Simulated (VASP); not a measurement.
# Lattice vibrations of MnS, part 4 of 4

Aim: the phonon dispersion and thermal properties of MnS. The start is a computed cell from the Materials Project.

VASP 6.6.1, plane waves and PAW; the level of theory is named at each step.

So far. Step 3 (Relax the host again, on a new basis): The run ended after 6 ionic steps, 0.008 eV below its first step, once forces and stress met EDIFFG = -0.02. Step 4 (Tight relaxation): The run ended after 4 ionic steps, 0.001 eV below its first step, once forces and stress met EDIFFG = -0.002.

## (5) Force constants in the supercell (continued)

Level of this step: PBEsol, spin-polarised from a ferromagnetic start; plane waves and PAW (Mn, S) (VASP).

Parts of OUTCAR (step 5):

```text
   k-points           NKPTS =     13   k-points in BZ     NKDIM =     13   number of bands    NBANDS=    279

   ENCUT  =  350.0 eV  25.72 Ry    5.07 a.u.  16.05 16.05 16.05*2*pi/ulx,y,z

   NELECT =     351.0000    total number of electrons

 E-fermi :   6.9965

 spin component 1
 k-point     1 :       0.0000    0.0000    0.0000
  band No.  band energies     occupation
    ...
    223       6.6094      1.00979
    224       6.6095      1.00980
    225       6.6095      1.00981
    226       6.6125      1.01027
    227       6.6125      1.01027
    228       7.4025     -0.00724
    229       7.4025     -0.00724
    230       7.4061     -0.00682
    231       7.4067     -0.00675
    232       7.4067     -0.00675
    ...

 k-point     2 :       0.2500    0.0000    0.0000
  band No.  band energies     occupation
    ...
    228       6.7784      1.03216
    229       6.7791      1.03196
    230       6.8005      1.02289
    231       6.8020      1.02205
    232       6.8033      1.02123
    233       7.3377     -0.01829
    234       7.3380     -0.01822
    235       7.3382     -0.01817
    236       7.3444     -0.01686
    237       7.3448     -0.01677
    ...

 POSITION                                       TOTAL-FORCE (eV/Angst)
 -----------------------------------------------------------------------------------
      0.00000      0.00000      0.00000         0.000000      0.000000      0.000774
      0.00000     -2.02566      2.86388         0.000000     -0.015725     -0.012111
      0.00000     -4.05132      5.72776         0.000000     -0.000192     -0.000749
     -1.75427      1.01283      2.86388        -0.013619      0.007863     -0.012111
     -1.75427     -1.01283      5.72776         0.012567      0.007255     -0.011931
     -1.75427     -3.03849      8.59164        -0.000187      0.000622     -0.000077
     -3.50855      2.02566      5.72776        -0.000166      0.000096     -0.000749
     -3.50855      0.00000      8.59164         0.000445     -0.000473     -0.000077
     -3.50855     -2.02566     11.45553        -0.000089     -0.000051      0.000046
      1.75427      1.01283      2.86388         0.013619      0.007863     -0.012111
      1.75427     -1.01283      5.72776        -0.012567      0.007255     -0.011931
      1.75427     -3.03849      8.59164         0.000187      0.000622     -0.000077
      0.00000      2.02566      5.72776         0.000000     -0.014511     -0.011931
      0.00000      0.00000      8.59164         0.000000      0.000000      0.000831
      0.00000     -2.02566     11.45553         0.000000     -0.000189     -0.000253
     -1.75427      3.03849      8.59164         0.000632     -0.000149     -0.000077
     -1.75427      1.01283     11.45553        -0.000164      0.000095     -0.000253
     -1.75427     -1.01283     14.31941         0.000040      0.000023     -0.000142
      3.50855      2.02566      5.72776         0.000166      0.000096     -0.000749
      3.50855      0.00000      8.59164        -0.000445     -0.000473     -0.000077
      3.50855     -2.02566     11.45553         0.000089     -0.000051      0.000046
      1.75427      3.03849      8.59164        -0.000632     -0.000149     -0.000077
      1.75427      1.01283     11.45553         0.000164      0.000095     -0.000253
      1.75427     -1.01283     14.31941        -0.000040      0.000023     -0.000142
[...]
-----------------------------------------------------------------------------------
    total drift:                               -0.000001      0.000000     -0.002540

  FREE ENERGIE OF THE ION-ELECTRON SYSTEM (eV)
  ---------------------------------------------------
  free  energy   TOTEN  =      -404.3179695484 eV

  energy  without entropy=     -404.3196213358  energy(sigma->0) =     -404.31852014

 Eigenvectors and eigenvalues of the dynamical matrix
 ----------------------------------------------------

   1 f  =    8.677849 THz    54.524532 2PiTHz  289.461876 cm-1    35.888682 meV
[...]
-1.754273 -3.038490  8.591644    -0.000000    0.046203    0.032879
     -3.508546  2.025660  5.727763     0.000001    0.046693    0.033230
     -3.508546  0.000000  8.591644    -0.000000    0.046694    0.033229
     -3.508546 -2.025660 11.455525    -0.000001    0.046693    0.033230
      1.754273  1.012830  2.863881    -0.000001    0.046693    0.033230
      1.754273 -1.012830  5.727763     0.000001    0.046693    0.033230
      1.754273 -3.038490  8.591644    -0.000000    0.046694    0.033229
      0.000000  2.025660  5.727763    -0.000000   -0.092895   -0.066110
      0.000000  0.000000  8.591644     0.000000   -0.092896   -0.066108
      0.000000 -2.025660 11.455525    -0.000000   -0.092895   -0.066110
     -1.754273  3.038490  8.591644    -0.000000    0.046203    0.032879
     -1.754273  1.012830 11.455525     0.000001    0.046202    0.032880
     -1.754273 -1.012830 14.319407    -0.000001    0.046202    0.032880
      3.508546  2.025660  5.727763    -0.000001    0.046202    0.032880
      3.508546  0.000000  8.591644    -0.000000    0.046203    0.032879
      3.508546 -2.025660 11.455525     0.000001    0.046202    0.032880
      1.754273  3.038490  8.591644    -0.000000    0.046694    0.033229
      1.754273  1.012830 11.455525    -0.000001    0.046693    0.033230
      1.754273 -1.012830 14.319407     0.000001    0.046693    0.033230
[...]
0.000000  2.025660 18.615229     0.000000    0.202167    0.142134
      0.000000  0.000000 21.479110    -0.000000    0.202169    0.142131

   2 f  =    8.677849 THz    54.524532 2PiTHz  289.461876 cm-1    35.888682 meV
             X         Y         Z           dx          dy          dz
      0.000000  0.000000  0.000000    -0.000001   -0.000284   -0.000202
      0.000000 -2.025660  2.863881     0.000000   -0.000284   -0.000201
      0.000000 -4.051320  5.727763     0.000000   -0.000283   -0.000202
     -1.754273  1.012830  2.863881     0.000000    0.080592    0.057353
     -1.754273 -1.012830  5.727763     0.000000    0.080591    0.057354
     -1.754273 -3.038490  8.591644    -0.000000    0.080592    0.057353
     -3.508546  2.025660  5.727763    -0.000000   -0.080308   -0.057152
     -3.508546  0.000000  8.591644     0.000001   -0.080308   -0.057151
     -3.508546 -2.025660 11.455525    -0.000001   -0.080308   -0.057151
      1.754273  1.012830  2.863881    -0.000001   -0.080308   -0.057151
      1.754273 -1.012830  5.727763    -0.000000   -0.080308   -0.057152
      1.754273 -3.038490  8.591644     0.000001   -0.080308   -0.057151
      0.000000  2.025660  5.727763     0.000000   -0.000283   -0.000202
      0.000000  0.000000  8.591644    -0.000001   -0.000284   -0.000202
      0.000000 -2.025660 11.455525     0.000000   -0.000284   -0.000201
     -1.754273  3.038490  8.591644    -0.000000    0.080592    0.057353
     -1.754273  1.012830 11.455525     0.000000    0.080592    0.057353
     -1.754273 -1.012830 14.319407     0.000000    0.080591    0.057354
      3.508546  2.025660  5.727763     0.000000    0.080591    0.057354
      3.508546  0.000000  8.591644    -0.000000    0.080592    0.057353
      3.508546 -2.025660 11.455525     0.000000    0.080592    0.057353
      1.754273  3.038490  8.591644     0.000001   -0.080308   -0.057151
      1.754273  1.012830 11.455525    -0.000001   -0.080308   -0.057151
      1.754273 -1.012830 14.319407    -0.000000   -0.080308   -0.057152
[...]
0.000000  2.025660 18.615229    -0.000000    0.000616    0.000435
      0.000000  0.000000 21.479110     0.000001    0.000617    0.000434

   3 f  =    8.677849 THz    54.524532 2PiTHz  289.461876 cm-1    35.888682 meV
             X         Y         Z           dx          dy          dz
    [... 9114 further lines ...]
      0.000000  4.051320 15.751347    -0.000000   -0.000000   -0.116999
      0.000000  2.025660 18.615229    -0.000000   -0.000000   -0.116999
      0.000000  0.000000 21.479110    -0.000000   -0.000000   -0.116999

 ELASTIC MODULI CONTR FROM IONIC RELAXATION (kBar)
 Direction    XX          YY          ZZ          XY          YZ          ZX
 --------------------------------------------------------------------------------
 XX           0.0000      0.0000      0.0000      0.0000      0.0000      0.0000
 YY           0.0000      0.0000      0.0000      0.0000      0.0000      0.0000
 ZZ           0.0000      0.0000      0.0000      0.0000      0.0000      0.0000
 XY           0.0000      0.0000      0.0000      0.0000      0.0000      0.0000
 YZ           0.0000      0.0000      0.0000      0.0000      0.0000      0.0000
 ZX           0.0000      0.0000      0.0000      0.0000      0.0000      0.0000
 --------------------------------------------------------------------------------

[... 1 part as in an earlier step ...]

[... 18 further parts left out ...]
```

The magnetic state follows from one typed start and may not be the lowest. The last energy, forces, stress and levels in OUTCAR belong to the last displaced cell, not to the cell of POSCAR.

This step gave:

```yaml
electrons: 351
lowest_frequency: -2.77e-6 cm⁻¹
highest_frequency: 310.7 cm⁻¹
dynamically_stable: yes
zero_point_energy: 34.72 meV/atom
heat_capacity_300: 23.15 J/K/mol of atoms
entropy_300: 30.81 J/K/mol of atoms
```

No long-range dipole term. Phonon branches along the path, in cm⁻¹:

```
    point  branch 1  branch 2  branch 3  branch 4  branch 5  branch 6
        Γ         0         0         0       260       260       260
        L       149       152       180       186       187       258
       B1       109       114       152       231       291       292
jump to B       109       114       152       231       291       292
        Z       152       152       176       190       190       261
        Γ         0         0         0       260       260       260
        X       114       116       130       253       270       298
jump to Q       114       116       130       253       270       298
        F        92        99       112       282       282       311
       P1       114       114       132       254       270       298
        Z       152       152       176       190       190       261
jump to L       149       152       180       186       187       258
        P       114       114       132       254       270       298
```

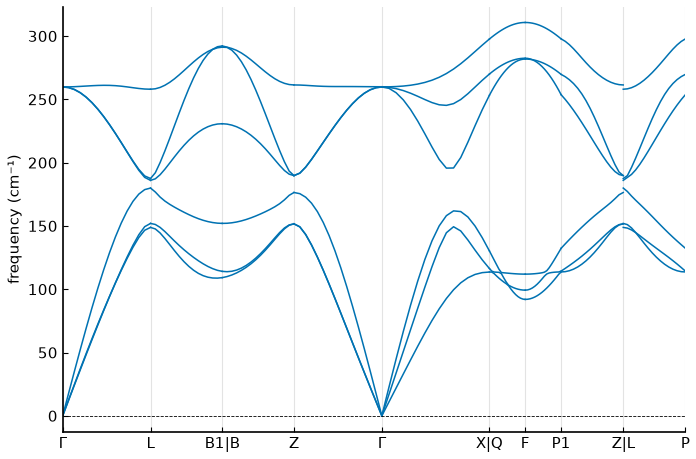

Phonon branches along the path.

The phonon density of states has structure finer than the step of the table below, so its rows give means over 25 cm⁻¹, whole bins alone (the curve runs from -19.6 to 337 cm⁻¹). Peaks (cm⁻¹: height): 113.8: 0.0537, 263.3: 0.0617.

Table of phonon density of states by frequency; means over each step:

```
frequency (cm⁻¹)  phonon density of states (states/cm⁻¹/cell)
               0                                       3.8e-5
              25                                       8.4e-4
              50                                      0.00340
              75                                      0.00919
             100                                       0.0308
             125                                       0.0398
             150                                       0.0325
             175                                      0.00349
             200                                       0.0107
             225                                       0.0231
             250                                       0.0334
             275                                       0.0440
             300                                      0.00877
```

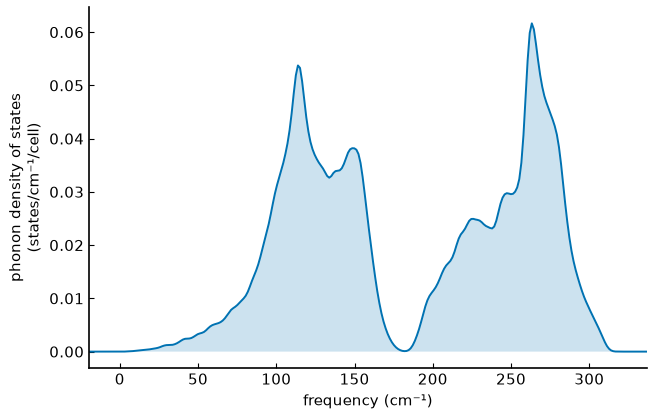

Phonon density of states against frequency.

Heat capacity at constant volume against temperature:

```
temperature (K)  heat capacity at constant volume (J/K/mol of atoms)
              0                                                    0
             75                                                 10.5
            150                                                 18.9
            225                                                 21.9
            300                                                 23.1
            375                                                 23.8
            450                                                 24.1
            550                                                 24.4
            625                                                 24.5
            700                                                 24.6
            775                                                 24.7
            850                                                 24.7
            925                                                 24.7
           1000                                                 24.8
```

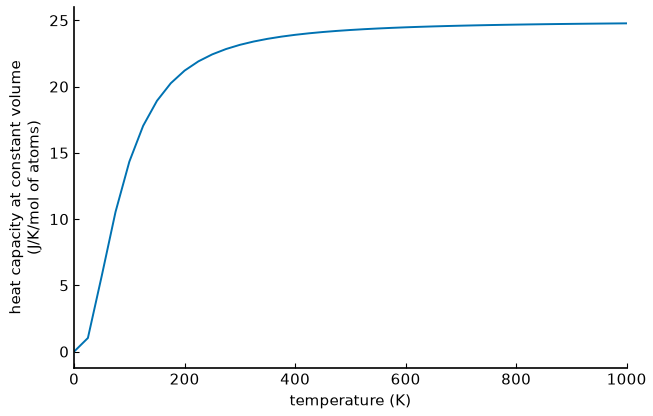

Heat capacity at constant volume, plotted against temperature.

Table of vibrational entropy by temperature:

```
temperature (K)  vibrational entropy (J/K/mol of atoms)
              0                                       0
             75                                    5.61
            150                                    16.0
            225                                    24.3
            300                                    30.8
            375                                    36.0
            450                                    40.4
            550                                    45.3
            625                                    48.4
            700                                    51.2
            775                                    53.7
            850                                    56.0
            925                                    58.1
           1000                                    60.0
```

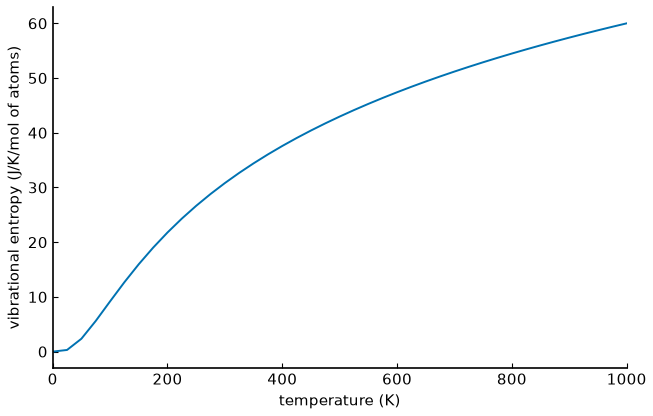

Vibrational entropy, plotted against temperature.

## (6) What came out

```json
{
  "highest frequency": "311 cm⁻¹",
  "lowest frequency": "-2.8e-6 cm⁻¹",
  "zero point energy": "34.7 meV/atom",
  "heat capacity 300": "23.2 J/K/mol of atoms",
  "entropy 300": "30.8 J/K/mol of atoms"
}
```

What this shows: The spectrum reaches 311 cm⁻¹, and its lowest point lies at 0 cm⁻¹. No mode is imaginary, so the structure is a local minimum as far as this supercell can tell. Frequencies between the wave vectors that fit the supercell are interpolated.

Wall times in the study that this comes from, which may hold more runs than are used here (VASP, PBEsol, spin-polarised, MnS), all on 4 MPI ranks of Intel Xeon 6975P-C (Granite Rapids), shared host:

| run | atoms | k-mesh | cutoff | wall time |
| --- | --- | --- | --- | --- |
| cell relaxation | 2 | 6×6×6 | 360 eV | 15 s |
| cell relaxation | 2 | 7×7×7 | 360 eV | 18 s |
| cell relaxation | 2 | 12×12×12 | 350 eV | 37 s |
| finite displacements | 54 | 4×4×4 | 350 eV | 2.7 h |

[Lines on the potential files, build, host, timing and source positions are cut from VASP's logs without a mark.]

[Logs are printed without paths, hosts, clocks, repeated set-up lines and the standing remarks that a program may print on its own settings, such as how far it seeks lower states.]

[Hosts, paths, dates, database ids (printed as entryN), source tags and the programs' standing remarks are cut or masked in the printed files.]

[Runs that stopped without an error message from VASP are left out.]
